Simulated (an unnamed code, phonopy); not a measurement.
# How KI (Fm-3m) expands on warming, part 3 of 5

Wanted: α(T), C_P(T) and B(T) of KI in the quasi-harmonic approximation.

What experiment has found for this phase:
- volume expansion coefficient 113.7 1e-6/K near room temperature (given in “Descriptors for thermal expansion in solids”, 2017, arXiv:1701.03966)

unnamed code; DFT LDA, scalar-relativistic, plane waves, PAW.

So far. Step 2 (Probe on a coarse mesh): The start is under -1.3 GPa at this level and looks like an insulator or semiconductor on this mesh. Step 5 (Tight relaxation): The residual pressure is 2.0e-4 GPa, small enough for phonons.

### Step 6. The quasi-harmonic study, cutoff 487.2 eV, k-mesh 8×8×8

Thermal expansion follows from how the free energy of the vibrations (and of the electrons in a metal) changes with strain, so the program makes strained cells, their phonons and a fit in one run.

input.yaml

```yaml
crystal:
  lattice:
    - [0.0, 3.4087162881, 3.4087162881]
    - [3.4087162881, 0.0, 3.4087162881]
    - [3.4087162881, 3.4087162881, 0.0]
  atoms:
    - { symbol: K, position: [0.0, 0.0, 0.0] }
    - { symbol: I, position: [0.5, 0.5, 0.5] }
kpoints:
  mp_grid: { grid: [8, 8, 8] }
hamiltonian:
  xc: lda
scf:
  occupations: { method: fixed }
output:
  eigenvalues: true
phonons:
  method: dfpt
  qmesh: [1, 1, 1]
  temperatures: { t_max: 500.0, t_step: 25 }
  thermal_expansion: {}
```

Started as:

```console
dft run input.yaml --threads 4 --pin off --max-ram 16384MiB --backend cpu --events-out ev --progress --plain --runs-dir out
```

Numbers of over 12 decimals in the logs are rounded to 6 here.

The program printed:

```text
[...]
Crystal: 2 atoms, lattice volume = 79.214 Å³
Basis set: ecut = 487.2 eV, 1917 PW (Γ), exchange–correlation on 72×72×72 points (8 copies of the dense FFT grid, shifted against one another)
Bands: 17, of which v1, the nominal top of the filled ones, is band 13 counted from 1 (12 counted from 0)
Symmetry: 48 space group operations
[...]
k-points: 29 of 512
[...]
SCF iter   1: F=—  HF=-8855.101578 eV  |F-HF|=—  |Δ(HF+E_count)|=         —  Δρ=4.76e-3  dr2=8.34e-3  ethr=1.77e-3  ⟨swp⟩=5.3  Hψ=2345  notcnv=0  defer=55
[...]
SCF iter   8: F=-8855.098602 eV  HF=-8855.098602 eV  |F-HF|=0.00e0  |Δ(HF+E_count)|=  4.73e-11  Δρ=3.18e-8  dr2=3.48e-13  ethr=1.00e-12  ⟨swp⟩=9.3  Hψ=3100  notcnv=0
SCF 1 converged in 8 iterations: F = -8855.098602 eV  dr2 = 3.48e-13
[...]
relax step   1: F+E_penalty+E_count = -8855.09860194 eV  Δ(F+E_penalty+E_count) = +0.000e0 eV  max|allowed force component| = 4.096e-29 eV/Å  Δτ_max = 0.0000 Å  (8 SCF iters, accepted)
SCF converged after 8 iterations
Free energy (F): -8855.098602 eV
[...]
Internal energy: -8855.098602 eV  (E = F + TS)
E sigma→0 (E₀):  -8855.098602 eV
Fermi energy:    2.900621 eV
[...]
--- Stress (GPa, compression-positive) ---
        0.000366       0.000000      -0.000000
        0.000000       0.000366      -0.000000
       -0.000000       0.000000       0.000366
  P = ⅓ Tr σ = 0.0004 GPa (0.004 kbar)
--- Band table (eV; the first three rows and the last of 29) ---
  k-point 0: bands = [... 9 lower, -7.8941, 2.9006, 2.9006, 2.9006, 6.7699, 9.1378, 9.1378, 9.1378]
  k-point 1: bands = [... 9 lower, -7.8060, 2.5659, 2.8261, 2.8261, 7.2129, 9.0718, 9.3260, 9.3260]
  k-point 2: bands = [... 9 lower, -7.6221, 1.9346, 2.6581, 2.6581, 7.9128, 9.3648, 9.8225, 9.8225]
  k-point 28: bands = [... 9 lower, -7.5695, 2.0063, 2.0063, 2.1291, 9.1789, 9.1789, 9.5837, 11.2369]
── thermal expansion: 3 new cells, 3 in all ──
thermal expansion: relaxation of cell 2
thermal expansion: relaxation of cell 3
── thermal expansion: 2 new cells, 5 in all ──
thermal expansion: relaxation of cell 4
thermal expansion: lower-state search of cell 4
thermal expansion: phonons of cell 4
thermal expansion: relaxation of cell 5
thermal expansion: phonons of cell 5
── thermal expansion: 8 new cells, 13 in all ──
thermal expansion: relaxation of cell 6
thermal expansion: relaxation of cell 7
thermal expansion: relaxation of cell 8
thermal expansion: relaxation of cell 9
thermal expansion: relaxation of cell 10
thermal expansion: relaxation of cell 11
thermal expansion: relaxation of cell 12
thermal expansion: relaxation of cell 13
thermal expansion: phonons of cell 6
thermal expansion: phonons of cell 7
thermal expansion: phonons of cell 8
thermal expansion: phonons of cell 9
thermal expansion: phonons of cell 10
WARN: thermal expansion: narrow_supercell: the supercell is narrow for a crystal that has a band gap and may be polar, so the expansion can be far off: type phonons.supercell or phonons.qmesh [2, 2, 2] or more in a new run
WARN: thermal expansion: phonon_interpolation_lacks_dipole_term in the phonons of 7 cells: 4, 5, 6, 7, 8, 9, 10
--- Relaxed structure (1 steps of the walk, 1 accepted, 0 SCFs on fresh bases) ---
  F+E_penalty+E_count = -8855.09860194 eV   max|allowed force component| = 4.096e-29 eV/Å
  atoms:
    - { symbol: K, position: [0.0, 0.0, 0.0] }
    - { symbol: I, position: [0.5, 0.5, 0.5] }
--- Thermal expansion: 13 cells in 3 rounds, 0 GPa ---
  no lower state was reached at cell 4
  without vibrations: a 4.82070, b 4.82070, c 4.82070 Å, V 79.2164 Å³, B 16.01 GPa
  at 0 K: a 4.83390, b 4.83390, c 4.83390 Å, V 79.8689 Å³, B 15.57 GPa
  zero-point expansion: a +0.274, b +0.274, c +0.274, V +0.824 %
      T/K        a/Å        b/Å        c/Å       V/Å³ | expansion of a, b, c, V (1e-6/K)   | that of V in the mean from 25 °C | C_P, C_V (J/mol K of the cell) | B_T, B_S (GPa)
     0.00    4.83390    4.83390    4.83390    79.8689 |    0.00    0.00    0.00    0.00 |  148.15 |     0.000     0.000 |    15.57    15.57
    50.00    4.83787    4.83787    4.83787    80.0657 |   35.84   35.84   35.84  107.52 |  168.51 |    34.589    34.164 |    15.25    15.44
   100.00    4.84856    4.84856    4.84856    80.5978 |   49.69   49.69   49.69  149.08 |  178.90 |    46.640    45.067 |    14.58    15.09
   150.00    4.86141    4.86141    4.86141    81.2402 |   55.74   55.74   55.74  167.21 |  187.39 |    50.561    47.718 |    13.85    14.68
   200.00    4.87558    4.87558    4.87558    81.9528 |   60.68   60.68   60.68  182.04 |  195.96 |    52.973    48.694 |    13.08    14.23
   250.00    4.89102    4.89102    4.89102    82.7339 |   65.91   65.91   65.91  197.73 |  205.30 |    55.122    49.150 |    12.26    13.75
   298.15    4.90724    4.90724    4.90724    83.5599 |   71.83   71.83   71.83  215.50 |       - |    57.346    49.390 |    11.42    13.26
   325.00    4.91697    4.91697    4.91697    84.0577 |   75.74   75.74   75.74  227.21 |  221.88 |    58.751    49.479 |    10.92    12.96
   375.00    4.93668    4.93668    4.93668    85.0727 |   84.74   84.74   84.74  254.22 |  235.58 |    61.906    49.596 |     9.91    12.37
   425.00    4.95911    4.95911    4.95911    86.2374 |   97.37   97.37   97.37  292.11 |  252.61 |    66.228    49.674 |     8.79    11.72
   475.00    4.98555    4.98555    4.98555    87.6244 |  117.01  117.01  117.01  351.04 |  275.04 |    72.853    49.729 |     7.49    10.97
   500.00    5.00104    5.00104    5.00104    88.4436 |  131.96  131.96  131.96  395.88 |  289.55 |    77.864    49.751 |     6.74    10.54
  the static fit leaves 0.001 meV an atom of the energies and, of the stresses, 0.000 GPa of each cell's largest along a strain (root mean squares over the cells), whose Pulay part it has at -0.006 GPa
  vibrations' free energy: its fit leaves 0.0002 meV an atom at the most
  the electrons' free energy at temperature is not in it: every band gap is over 0.52 eV
  free energies summed between the sampled wave vectors
  estimated error of the fitted expansion in any direction: up to 1.087e-6/K, at 500 K (an estimate, not a bound: it was exceeded on models of known expansion)
  by sums over the sampled wave vectors an expansion of the volume parts by up to 296.38e-6/K
  by a static energy of one degree less an expansion of the volume parts by up to 2.96e-6/K
  the FFT grids of the static calculations differ: 36 × 36 × 36, 40 × 40 × 40
  band gaps on the cells' k-points are 3.523 to 3.950 eV
  narrow_supercell: the supercell is narrow for a crystal that has a band gap and may be polar, so the expansion can be far off: type phonons.supercell or phonons.qmesh [2, 2, 2] or more in a new run
  phonon_interpolation_lacks_dipole_term in the phonons of 7 cells: 4, 5, 6, 7, 8, 9, 10
```

Wall time 56 s (4 threads of Intel Xeon Platinum 8488C (Sapphire Rapids), shared host); peak memory 0.71 GiB; 3.1 min of CPU time.

This step gave:

- pressure: 3.66e-4 GPa
- volume expansion coefficient at 298 K: 215.5 1e-6/K
- C_P at 298 K: 28.67 J/mol-atom/K
- entropy at 298 K: 55.11 J/mol-atom/K
- isothermal bulk modulus at 298 K: 11.42 GPa
- Grüneisen parameter at 298 K: 2.507
- volume at 298 K: 41.78 Å³/atom
- principal linear expansion coefficients at 298 K: 71.83, 71.83, 71.83 1e-6/K

Strained cells of the study; zero-point energy where phonons were solved; the pressures are stresses at a fixed cutoff and can carry an offset from the finite basis. Expansion cells, by row:

| cell | \|a\| (Å) | \|b\| (Å) | \|c\| (Å) | V (Å³/atom) | E - E_lowest (meV/atom) | pressure, compression positive (GPa) | gap (eV) | zero-point energy (meV/atom) |
| --- | --- | --- | --- | --- | --- | --- | --- | --- |
| 1 | 4.821 | 4.821 | 4.821 | 39.61 | 0.002 | -0.006 | 3.869 | - |
| 2 | 4.859 | 4.859 | 4.859 | 40.57 | 1.103 | -0.366 | 3.807 | - |
| 3 | 4.782 | 4.782 | 4.782 | 38.67 | 1.162 | 0.401 | 3.934 | - |
| 4 | 4.821 | 4.821 | 4.821 | 39.62 | 0 | -0.01 | 3.868 | 14.18 |
| 5 | 4.845 | 4.845 | 4.845 | 40.22 | 0.454 | -0.241 | 3.829 | 13.7 |
| 6 | 4.86 | 4.86 | 4.86 | 40.59 | 1.157 | -0.374 | 3.805 | 13.4 |
| 7 | 4.899 | 4.899 | 4.899 | 41.58 | 4.458 | -0.695 | 3.744 | 12.64 |
| 8 | 4.939 | 4.939 | 4.939 | 42.6 | 9.757 | -0.978 | 3.686 | 11.89 |
| 9 | 4.979 | 4.979 | 4.979 | 43.64 | 16.9 | -1.224 | 3.629 | 11.14 |
| 10 | 5.019 | 5.019 | 5.019 | 44.71 | 25.76 | -1.439 | 3.575 | 10.4 |
| 11 | 4.773 | 4.773 | 4.773 | 38.45 | 1.792 | 0.505 | 3.95 | - |
| 12 | 4.797 | 4.797 | 4.797 | 39.03 | 0.433 | 0.238 | 3.909 | - |
| 13 | 5.059 | 5.059 | 5.059 | 45.79 | 36.08 | -1.622 | 3.523 | - |

Quasi-harmonic; a, b, c are the run's own cell vectors. Expansion, by row:

| T (K) | a (Å) | b (Å) | c (Å) | alpha (deg) | beta (deg) | gamma (deg) | cell volume (Å³/cell) | alpha_a (1e-6/K) | alpha_b (1e-6/K) | alpha_c (1e-6/K) | alpha_V (1e-6/K) | C_P (J/mol-atom/K) | C_V (J/mol-atom/K) | S (J/mol-atom/K) | B_T (GPa) | B_S (GPa) | Grueneisen | extrapolation | fit error (1e-6/K) |
| --- | --- | --- | --- | --- | --- | --- | --- | --- | --- | --- | --- | --- | --- | --- | --- | --- | --- | --- | --- |
| 0 | 4.834 | 4.834 | 4.834 | 60 | 60 | 60 | 79.87 | 0 | 0 | 0 | 0 | 0 | 0 | 0 | 15.57 | 15.57 | - | 0 | 0 |
| 25 | 4.835 | 4.835 | 4.835 | 60 | 60 | 60 | 79.9 | 16.64 | 16.64 | 16.64 | 49.93 | 8.101 | 8.078 | 3.66 | 15.5 | 15.55 | 2.305 | 0 | 0.01 |
| 50 | 4.838 | 4.838 | 4.838 | 60 | 60 | 60 | 80.07 | 35.84 | 35.84 | 35.84 | 107.5 | 17.3 | 17.08 | 12.48 | 15.25 | 15.44 | 2.314 | 0 | 0.02 |
| 75 | 4.843 | 4.843 | 4.843 | 60 | 60 | 60 | 80.31 | 44.82 | 44.82 | 44.82 | 134.5 | 21.35 | 20.86 | 20.37 | 14.93 | 15.28 | 2.326 | 0 | 0.02 |
| 100 | 4.849 | 4.849 | 4.849 | 60 | 60 | 60 | 80.6 | 49.69 | 49.69 | 49.69 | 149.1 | 23.32 | 22.53 | 26.82 | 14.58 | 15.09 | 2.341 | 0 | 0.02 |
| 125 | 4.855 | 4.855 | 4.855 | 60 | 60 | 60 | 80.91 | 53.02 | 53.02 | 53.02 | 159.1 | 24.48 | 23.38 | 32.15 | 14.22 | 14.89 | 2.357 | 0 | 0.03 |
| 150 | 4.861 | 4.861 | 4.861 | 60 | 60 | 60 | 81.24 | 55.74 | 55.74 | 55.74 | 167.2 | 25.28 | 23.86 | 36.69 | 13.85 | 14.68 | 2.375 | 0 | 0.04 |
| 175 | 4.868 | 4.868 | 4.868 | 60 | 60 | 60 | 81.59 | 58.23 | 58.23 | 58.23 | 174.7 | 25.92 | 24.15 | 40.64 | 13.47 | 14.46 | 2.394 | 0 | 0.05 |
| 200 | 4.876 | 4.876 | 4.876 | 60 | 60 | 60 | 81.95 | 60.68 | 60.68 | 60.68 | 182 | 26.49 | 24.35 | 44.13 | 13.08 | 14.23 | 2.414 | 0 | 0.07 |
| 225 | 4.883 | 4.883 | 4.883 | 60 | 60 | 60 | 82.33 | 63.21 | 63.21 | 63.21 | 189.6 | 27.02 | 24.48 | 47.29 | 12.68 | 14 | 2.435 | 0 | 0.09 |
| 250 | 4.891 | 4.891 | 4.891 | 60 | 60 | 60 | 82.73 | 65.91 | 65.91 | 65.91 | 197.7 | 27.56 | 24.57 | 50.16 | 12.26 | 13.75 | 2.458 | 0 | 0.1 |
| 275 | 4.899 | 4.899 | 4.899 | 60 | 60 | 60 | 83.15 | 68.84 | 68.84 | 68.84 | 206.5 | 28.12 | 24.64 | 52.81 | 11.83 | 13.5 | 2.483 | 0 | 0.12 |
| 298.1 | 4.907 | 4.907 | 4.907 | 60 | 60 | 60 | 83.56 | 71.83 | 71.83 | 71.83 | 215.5 | 28.67 | 24.7 | 55.11 | 11.42 | 13.26 | 2.507 | 0 | 0.13 |
| 300 | 4.908 | 4.908 | 4.908 | 60 | 60 | 60 | 83.59 | 72.09 | 72.09 | 72.09 | 216.3 | 28.72 | 24.7 | 55.29 | 11.38 | 13.24 | 2.509 | 0 | 0.13 |
| 325 | 4.917 | 4.917 | 4.917 | 60 | 60 | 60 | 84.06 | 75.74 | 75.74 | 75.74 | 227.2 | 29.38 | 24.74 | 57.61 | 10.92 | 12.96 | 2.538 | 0 | 0.14 |
| 350 | 4.927 | 4.927 | 4.927 | 60 | 60 | 60 | 84.55 | 79.9 | 79.9 | 79.9 | 239.7 | 30.11 | 24.77 | 59.81 | 10.43 | 12.68 | 2.569 | 0 | 0.15 |
| 375 | 4.937 | 4.937 | 4.937 | 60 | 60 | 60 | 85.07 | 84.74 | 84.74 | 84.74 | 254.2 | 30.95 | 24.8 | 61.92 | 9.91 | 12.37 | 2.604 | 0 | 0.18 |
| 400 | 4.947 | 4.947 | 4.947 | 60 | 60 | 60 | 85.63 | 90.46 | 90.46 | 90.46 | 271.4 | 31.94 | 24.82 | 63.95 | 9.37 | 12.06 | 2.642 | 0 | 0.21 |
| 425 | 4.959 | 4.959 | 4.959 | 60 | 60 | 60 | 86.24 | 97.37 | 97.37 | 97.37 | 292.1 | 33.11 | 24.84 | 65.92 | 8.79 | 11.72 | 2.684 | 0 | 0.24 |
| 450 | 4.972 | 4.972 | 4.972 | 60 | 60 | 60 | 86.9 | 106 | 106 | 106 | 317.9 | 34.57 | 24.85 | 67.85 | 8.17 | 11.36 | 2.733 | 0 | 0.21 |
| 475 | 4.986 | 4.986 | 4.986 | 60 | 60 | 60 | 87.62 | 117 | 117 | 117 | 351 | 36.43 | 24.86 | 69.77 | 7.49 | 10.97 | 2.789 | 0 | 0.18 |
| 500 | 5.001 | 5.001 | 5.001 | 60 | 60 | 60 | 88.44 | 132 | 132 | 132 | 395.9 | 38.93 | 24.88 | 71.69 | 6.74 | 10.54 | 2.855 | 0 | 1.09 |

Expansion coefficient against temperature; values in 1e-6/K:

| temperature (K) | volume | principal 1 |
| --- | --- | --- |
| 0 | 0 | 0 |
| 25 | 49.9 | 16.6 |
| 50 | 108 | 35.8 |
| 75 | 134 | 44.8 |
| 100 | 149 | 49.7 |
| 125 | 159 | 53.0 |
| 150 | 167 | 55.7 |
| 175 | 175 | 58.2 |
| 200 | 182 | 60.7 |
| 225 | 190 | 63.2 |
| 250 | 198 | 65.9 |
| 275 | 207 | 68.8 |
| 298 | 216 | 71.8 |
| 300 | 216 | 72.1 |
| 325 | 227 | 75.7 |
| 350 | 240 | 79.9 |
| 375 | 254 | 84.7 |
| 400 | 271 | 90.5 |
| 425 | 292 | 97.4 |
| 450 | 318 | 106 |
| 475 | 351 | 117 |
| 500 | 396 | 132 |

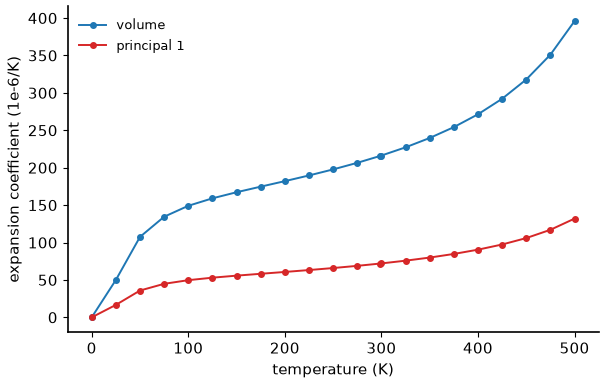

Expansion coefficient, plotted against temperature.

At 298 K the volume expansion is 216 × 10⁻⁶/K and B_T is 11.4 GPa. The log warns that this q-mesh is too narrow, so the figure can be far off. The program raised the cutoff to 487.2 eV by itself: with no cutoff typed, the study takes about 1.16 times the default for its relaxations and scales it with the volume for the phonons.

### Step 7. Free-energy fit

This step: DFT LDA, scalar-relativistic, plane waves, PAW (phonopy 4.10.0).

Numbers from this step:

| Property | Result |
| --- | --- |
| volume expansion coefficient at 300 K | 217.3 1e-6/K |
| isothermal bulk modulus at 300 K | 11.34 GPa |
| C_P at 300 K | 28.76 J/mol-atom/K |
| Grüneisen parameter at 300 K | 2.511 |

Table of energy (each curve on its own zero) by volume; values in meV/atom:

| volume (Å³/atom) | static | F at 0 K | F at 300 K | F at 500 K |
| --- | --- | --- | --- | --- |
| 39.62 | 0 | 1.7 | 10.4 | 17.3 |
| 40.22 | 0.45 | 1.67 | 8.19 | 13.3 |
| 40.59 | 1.16 | 2.08 | 7.19 | 11.2 |
| 41.58 | 4.46 | 4.62 | 5.9 | 6.85 |
| 42.60 | 9.76 | 9.17 | 6.38 | 4.17 |
| 43.64 | 16.9 | 15.6 | 8.45 | 2.91 |
| 44.71 | 25.8 | 23.7 | 11.9 | 2.85 |

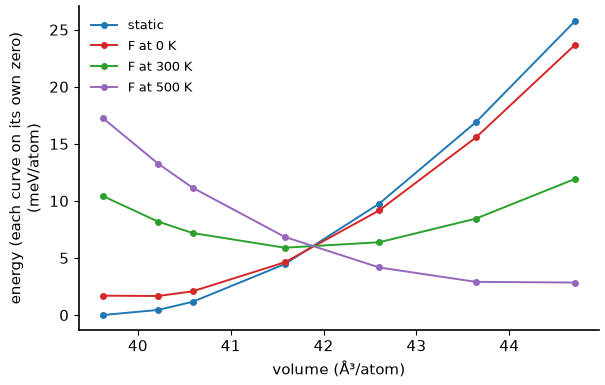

Energy (each curve on its own zero) against volume.

Phonopy-qha, vinet fit of F(V) at each temperature. Qha vinet, by row:

| T (K) | fitted volume (Å³/atom) | alpha_V (1e-6/K) | B_T (GPa) | C_P (J/mol-atom/K) | Grueneisen |
| --- | --- | --- | --- | --- | --- |
| 75 | 40.16 | 132.6 | 14.93 | 21.43 | 2.293 |
| 100 | 40.3 | 148.3 | 14.59 | 23.44 | 2.329 |
| 125 | 40.45 | 158.6 | 14.23 | 24.58 | 2.352 |
| 150 | 40.62 | 166.9 | 13.86 | 25.36 | 2.371 |
| 175 | 40.79 | 174.4 | 13.48 | 25.98 | 2.391 |
| 200 | 40.98 | 181.9 | 13.08 | 26.54 | 2.412 |
| 225 | 41.17 | 189.7 | 12.67 | 27.07 | 2.434 |
| 250 | 41.37 | 198.1 | 12.24 | 27.6 | 2.457 |
| 275 | 41.58 | 207.2 | 11.8 | 28.16 | 2.483 |
| 300 | 41.8 | 217.3 | 11.34 | 28.76 | 2.511 |
| 325 | 42.03 | 228.7 | 10.86 | 29.43 | 2.542 |
| 350 | 42.28 | 241.5 | 10.37 | 30.17 | 2.575 |
| 375 | 42.54 | 256.3 | 9.86 | 31.02 | 2.611 |
| 400 | 42.82 | 273.4 | 9.33 | 32.01 | 2.652 |
| 425 | 43.13 | 293.5 | 8.78 | 33.18 | 2.696 |
| 450 | 43.45 | 317.4 | 8.21 | 34.57 | 2.745 |
| 475 | 43.82 | 346.3 | 7.62 | 36.27 | 2.8 |

The volume expansion coefficient by temperature; values in 1e-6/K:

| temperature (K) | phonopy-qha, Vinet | unnamed code's own study |
| --- | --- | --- |
| 75 | 133 | 134 |
| 100 | 148 | 149 |
| 125 | 159 | 159 |
| 150 | 167 | 167 |
| 175 | 174 | 175 |
| 200 | 182 | 182 |
| 225 | 190 | 190 |
| 250 | 198 | 198 |
| 275 | 207 | 207 |
| 300 | 217 | 216 |
| 325 | 229 | 227 |
| 350 | 242 | 240 |
| 375 | 256 | 254 |
| 400 | 273 | 271 |
| 425 | 294 | 292 |
| 450 | 317 | 318 |
| 475 | 346 | 351 |

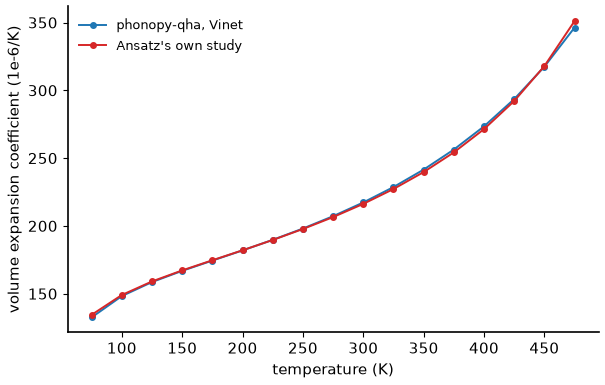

Volume expansion coefficient, plotted against temperature.

The fit gives a volume expansion of 217 × 10⁻⁶/K at 300 K, against 216 at 298 K from the study itself, whose static fit uses more cells.

(Part 3 of 5 ends here.)

[Logs are printed without paths, hosts, clocks, repeated set-up lines and the standing remarks that a program may print on its own settings, such as how far it seeks lower states.]

[Hosts, paths, dates, database ids (printed as entryN), source tags and the programs' standing remarks are cut or masked in the printed files.]

[A step with changed settings may run another functional than the one named; its input shows which.]
